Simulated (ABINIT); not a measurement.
# ZrC: phonon calculation (part 1 of 2)

ZrC (2 atoms in the cell), computed with Kohn-Sham DFT of a periodic cell, LDA, PseudoDojo NC SR LDA v0.4.1 standard, no spin polarisation (ABINIT 10.8.3).

The structure derives from an entry of the Crystallography Open Database.

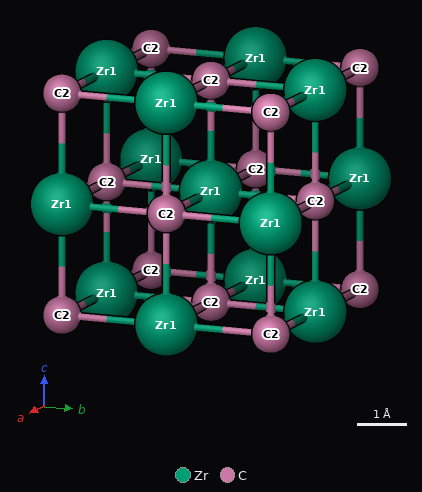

Fig. 1: The input geometry (ball-and-stick view of the cell 4 times as large as that of the calculation, set on its symmetry axes, seen slightly off an axis; atoms are numbered from 1 in the order of the input).

### Input file
```
# Datasets
ndtset 2

# Pseudopotentials
pp_dirpath "./"
pseudos "Zr.upf, C.upf"

# Structure
acell 3*1.0
rprim
     0.0000000000     4.4692022847     4.4692022847
     4.4692022847     0.0000000000     4.4692022847
     4.4692022847     4.4692022847     0.0000000000
ntypat 2
znucl 40 6
natom 2
typat 1 2
xred
            1/2            1/2            1/2
            0.0            0.0            0.0

# Plane-wave basis
ecut 843.552974 eV

# k points
ngkpt 6 6 6
nshiftk 4
shiftk
     0.5000000000     0.5000000000     0.5000000000
     0.5000000000     0.0000000000     0.0000000000
     0.0000000000     0.5000000000     0.0000000000
     0.0000000000     0.0000000000     0.5000000000

# Exchange and correlation
ixc 7

# Bands and occupations
nband 16
occopt 3
tsmear 0.05 eV

# SCF cycle
nstep 80

# Output
prteig 0
prtebands 0
prtwf 0
prtden 0
prtpot 0

# Dataset 1: ground state
kptopt1 1
tolvrs1 1.0e-15
prtwf1 1
tolwfr1 1.0e-14
nbdbuf1 4
nline1 6

# Dataset 2: response at q = 0 to atomic displacements
rfphon2 1
rfatpol2 1 2
rfdir2 1 1 1
getwfk2 1
kptopt2 2
nqpt2 1
qpt2 0.0 0.0 0.0
tolvrs2 1.0e-8
```

### File mrgddb.in
```
merged_DDB
ZrC
2
runo_DS1_DDB
runo_DS2_DDB
```

### File anaddb.abi
```
ddb_filepath "merged_DDB"
output_file "anaddb.abo"
outdata_prefix "ana"
asr 1
chneut 0
dipdip 0
dieflag 0
enunit 0
eivec 1
nph1l 1
qph1l 0.0 0.0 0.0 1.0
```

Hardware: 1 thread of Arm Neoverse V1, 24 GiB of memory available, shared host.

Command:
```bash
abinit run.abi > log 2>&1
mrgddb < mrgddb.in > mrgddb.log 2>&1
anaddb anaddb.abi > anaddb.log 2>&1
```

### Log
```
.Version 10.8.3 of ABINIT
 DATASET    1 : space group Fm -3 m (#225); Bravais cF (face-center cubic)
================================================================================
 Values of the parameters that define the memory need for DATASET  1.
     intxc =       0    ionmov =       0      iscf =       7    lmnmax =       6
     lnmax =       6     mgfft =      32  mpssoang =       3    mqgrid =    3001
     natom =       2  nloc_mem =       1    nspden =       1   nspinor =       1
    nsppol =       1      nsym =      48    n1xccc =    2501    ntypat =       2
    occopt =       3   xclevel =       1
       mpw =        1480          nfft =       32768          nkpt =          28
================================================================================
================================================================================

 DATASET    2 : space group Fm -3 m (#225); Bravais cF (face-center cubic)
================================================================================
 Values of the parameters that define the memory need for DATASET  2 (RF).
     intxc =       0      iscf =       7    lmnmax =       6     lnmax =       6
     mgfft =      32  mpssoang =       3    mqgrid =    3001     natom =       2
  nloc_mem =       1    nspden =       1   nspinor =       1    nsppol =       1
      nsym =      48    n1xccc =    2501    ntypat =       2    occopt =       3
   xclevel =       1
      nfft =       32768          nkpt =         432
================================================================================
================================================================================

--------------------------------------------------------------------------------
------------- Echo of variables that govern the present computation ------------
--------------------------------------------------------------------------------
 -outvars: echo values of preprocessed input variables --------
            acell      1.0000000000E+00  1.0000000000E+00  1.0000000000E+00 Bohr
              amu      9.12240000E+01  1.20110000E+01
             ecut      3.10000000E+01 Hartree
           getwfk1          0
           getwfk2          1
              ixc           7
           jdtset        1    2
                       outvar_i_n : Printing only first  50 k-points.
           kptopt1          1
           kptopt2          2
         kptrlatt        6   -6    6     -6    6    6     -6   -6    6
          kptrlen      5.36304274E+01
            natom           2
            nband1         16
            nband2         16
           nbdbuf1          4
           nbdbuf2          2
           ndtset           2
            ngfft          32      32      32
             nkpt1         28
             nkpt2        432
            nline1          6
            nline2          4
             nqpt1          0
             nqpt2          1
            nstep          80
             nsym          48
           ntypat           2
                       prtocc : prtvol=0, do not print more k-points.
           occopt           3
        optdriver1          0
        optdriver2          1
           prtden           0
        prtebands           0
           prteig           0
            prtwf1          1
            prtwf2          0
           rfphon1          0
           rfphon2          1
            rprim      0.0000000000E+00  4.4692022847E+00  4.4692022847E+00
                       4.4692022847E+00  0.0000000000E+00  4.4692022847E+00
                       4.4692022847E+00  4.4692022847E+00  0.0000000000E+00
           shiftk      5.00000000E-01  5.00000000E-01  5.00000000E-01
          spgroup         225
           tolvrs1     1.00000000E-15
           tolvrs2     1.00000000E-08
           tolwfr1     1.00000000E-14
           tolwfr2     0.00000000E+00
           tsmear      1.83746611E-03 Hartree
            typat      1  2
                       outvars : Printing only first  50 k-points.
           xangst      2.3649999984E+00  2.3649999984E+00  2.3649999984E+00
                       0.0000000000E+00  0.0000000000E+00  0.0000000000E+00
            xcart      4.4692022847E+00  4.4692022847E+00  4.4692022847E+00
                       0.0000000000E+00  0.0000000000E+00  0.0000000000E+00
             xred      5.0000000000E-01  5.0000000000E-01  5.0000000000E-01
                       0.0000000000E+00  0.0000000000E+00  0.0000000000E+00
            znucl       40.00000    6.00000

================================================================================

 chkinp: Checking input parameters for consistency, jdtset=   1.

 chkinp: Checking input parameters for consistency, jdtset=   2.

================================================================================
== DATASET  1 ==================================================================

--- !DatasetInfo
iteration_state: {dtset: 1, }
dimensions: {natom: 2, nkpt: 28, mband: 16, nsppol: 1, nspinor: 1, nspden: 1, mpw: 1480, }
cutoff_energies: {ecut:  31.0, pawecutdg:  -1.0, }
electrons: {nelect:   1.60000000E+01, charge:   0.00000000E+00, occopt:   3.00000000E+00, tsmear:   1.83746611E-03, }
meta: {optdriver: 0, ionmov: 0, optcell: 0, iscf: 7, paral_kgb: 0, }
...

 Exchange-correlation functional for the present dataset will be:
  LDA: Perdew-Wang 92 LSD fit to Ceperley-Alder data - ixc=7
  J.P.Perdew and Y.Wang, PRB 45, 13244 (1992)

 Real(R)+Recip(G) space primitive vectors, cartesian coordinates (Bohr,Bohr^-1):
 R(1)=  0.0000000  4.4692023  4.4692023  G(1)= -0.1118768  0.1118768  0.1118768
 R(2)=  4.4692023  0.0000000  4.4692023  G(2)=  0.1118768 -0.1118768  0.1118768
 R(3)=  4.4692023  4.4692023  0.0000000  G(3)=  0.1118768  0.1118768 -0.1118768
 Unit cell volume ucvol=  1.7853363E+02 bohr^3
 Angles (23,13,12)=  6.00000000E+01  6.00000000E+01  6.00000000E+01 degrees

 getcut: wavevector=  0.0000  0.0000  0.0000  ngfft=  32  32  32
         ecut(hartree)=     31.000   => boxcut(ratio)=   2.02004

--- Pseudopotential description ------------------------------------------------
- pspini: atom type   1  psp file is ./Zr.upf
  40.00000  12.00000  180309                  znucl, zion, pspdat
12 -1012 2 -1 1584                            pspcod,pspxc,lmax,lloc,mmax
     nproj     2     2     2

- pspini: atom type   2  psp file is ./C.upf
   6.00000   4.00000  180309                  znucl, zion, pspdat
12 -1012 1 -1 1234                            pspcod,pspxc,lmax,lloc,mmax
     nproj     2     2     0

   3.71618947E+02                                ecore*ucvol(ha*bohr**3)
--------------------------------------------------------------------------------

================================================================================

--- !BeginCycle
iteration_state: {dtset: 1, }
solver: {iscf: 7, nstep: 80, nline: 6, wfoptalg: 0, }
tolerances: {tolwfr: 1.00E-14, tolvrs: 1.00E-15, }
...

     iter   Etot(hartree)      deltaE(h)  residm     vres2
 ETOT  1  -56.571518641879    -5.657E+01 4.138E-02 6.588E+02
 ETOT  2  -56.436606957628     1.349E-01 2.269E-04 1.211E+03
 ETOT  3  -56.781535025368    -3.449E-01 4.826E-03 7.621E-01
 ETOT  4  -56.781832034099    -2.970E-04 6.759E-06 3.620E-01
 ETOT  5  -56.781848400363    -1.637E-05 1.131E-05 2.940E-01
 ETOT  6  -56.781934079555    -8.568E-05 8.146E-07 3.916E-02
 ETOT  7  -56.781946938367    -1.286E-05 2.147E-07 9.222E-04
 ETOT  8  -56.781947242489    -3.041E-07 5.470E-09 1.153E-05
 ETOT  9  -56.781947246348    -3.859E-09 8.463E-11 2.118E-08
 ETOT 10  -56.781947246355    -7.205E-12 1.641E-13 3.139E-13
 ETOT 11  -56.781947246356    -5.969E-13 7.467E-15 3.903E-13
 ETOT 12  -56.781947246356    -6.679E-13 7.457E-15 1.068E-14
 ETOT 13  -56.781947246355     1.663E-12 7.458E-15 1.333E-14
 ETOT 14  -56.781947246355    -3.837E-13 7.452E-15 2.733E-15
 ETOT 15  -56.781947246356    -7.390E-13 7.454E-15 7.867E-18

 At SCF step   15  max residual=  7.45E-15 < tolwfr=  1.00E-14 AND vres2   =  7.87E-18 < tolvrs=  1.00E-15 =>converged.

 Cartesian components of stress tensor (hartree/bohr^3)
  sigma(1 1)=  4.59222113E-04  sigma(3 2)=  0.00000000E+00
  sigma(2 2)=  4.59222113E-04  sigma(3 1)=  0.00000000E+00
  sigma(3 3)=  4.59222113E-04  sigma(2 1)=  0.00000000E+00

--- !ResultsGS
iteration_state: {dtset: 1, }
comment   : Summary of ground state results
lattice_vectors:
- [  0.0000000,   4.4692023,   4.4692023, ]
- [  4.4692023,   0.0000000,   4.4692023, ]
- [  4.4692023,   4.4692023,   0.0000000, ]
lattice_lengths: [   6.32041,    6.32041,    6.32041, ]
lattice_angles: [ 60.000,  60.000,  60.000, ] # degrees, (23, 13, 12)
lattice_volume:   1.7853363E+02
convergence: {deltae: -7.390E-13, res2:  7.867E-18, residm:  7.454E-15, diffor: null, }
etotal    :  -5.67819472E+01
entropy   :   0.00000000E+00
fermie    :   4.00314656E-01
cartesian_stress_tensor: # hartree/bohr^3
- [  4.59222113E-04,   0.00000000E+00,   0.00000000E+00, ]
- [  0.00000000E+00,   4.59222113E-04,   0.00000000E+00, ]
- [  0.00000000E+00,   0.00000000E+00,   4.59222113E-04, ]
pressure_GPa:  -1.3511E+01
xred      :
- [  5.0000E-01,   5.0000E-01,   5.0000E-01, Zr]
- [  0.0000E+00,   0.0000E+00,   0.0000E+00,  C]
cartesian_forces: # hartree/bohr
- [ -0.00000000E+00,  -0.00000000E+00,  -0.00000000E+00, ]
- [ -0.00000000E+00,  -0.00000000E+00,  -0.00000000E+00, ]
force_length_stats: {min:   0.00000000E+00, max:   0.00000000E+00, mean:   0.00000000E+00, }
...

 Integrated electronic density in atomic spheres:
 ------------------------------------------------
 Atom  Sphere_radius  Integrated_density
    1        2.00000          8.35019158
    2        2.00000          3.75795724
================================================================================

 ----iterations are completed or convergence reached----

 Mean square residual over all n,k,spin=   35.248E-17; max=  74.538E-16
 reduced coordinates (array xred) for    2 atoms
       0.500000000000      0.500000000000      0.500000000000
       0.000000000000      0.000000000000      0.000000000000
 rms dE/dt=  0.0000E+00; max dE/dt=  0.0000E+00; dE/dt below (all hartree)
    1       0.000000000000      0.000000000000      0.000000000000
    2       0.000000000000      0.000000000000      0.000000000000

 cartesian coordinates (angstrom) at end:
    1      2.36499999837442     2.36499999837442     2.36499999837442
    2      0.00000000000000     0.00000000000000     0.00000000000000

 cartesian forces (hartree/bohr) at end:
    1     -0.00000000000000    -0.00000000000000    -0.00000000000000
    2     -0.00000000000000    -0.00000000000000    -0.00000000000000
 frms,max,avg= 0.0000000E+00 0.0000000E+00   0.000E+00  0.000E+00  0.000E+00 h/b

 cartesian forces (eV/Angstrom) at end:
    1     -0.00000000000000    -0.00000000000000    -0.00000000000000
    2     -0.00000000000000    -0.00000000000000    -0.00000000000000
 frms,max,avg= 0.0000000E+00 0.0000000E+00   0.000E+00  0.000E+00  0.000E+00 e/A
 length scales=  1.000000000000  1.000000000000  1.000000000000 bohr
              =  0.529177210544  0.529177210544  0.529177210544 angstroms
 Fermi (or HOMO) energy (hartree) =   0.40031   Average Vxc (hartree)=  -0.46141
 Eigenvalues (hartree) for nkpt=  28  k points:
 kpt#   1, nband= 16, wtk=  0.02778, kpt= -0.0833 -0.1667  0.0000 (reduced coord)
  -1.36606   -0.55627   -0.55148   -0.55102    0.00934    0.34131    0.37651    0.38477
   0.43317    0.48361    0.49460    0.53960    0.59144    0.70624    0.83621    1.08988
      occupation numbers for kpt#   1
   2.00000    2.00000    2.00000    2.00000    2.00000    2.00000    2.00000    1.99958
   0.00000    0.00000    0.00000    0.00000    0.00000    0.00000    0.00000    0.00000
 prteigrs : prtvol=0 or 1, do not print more k-points.
```
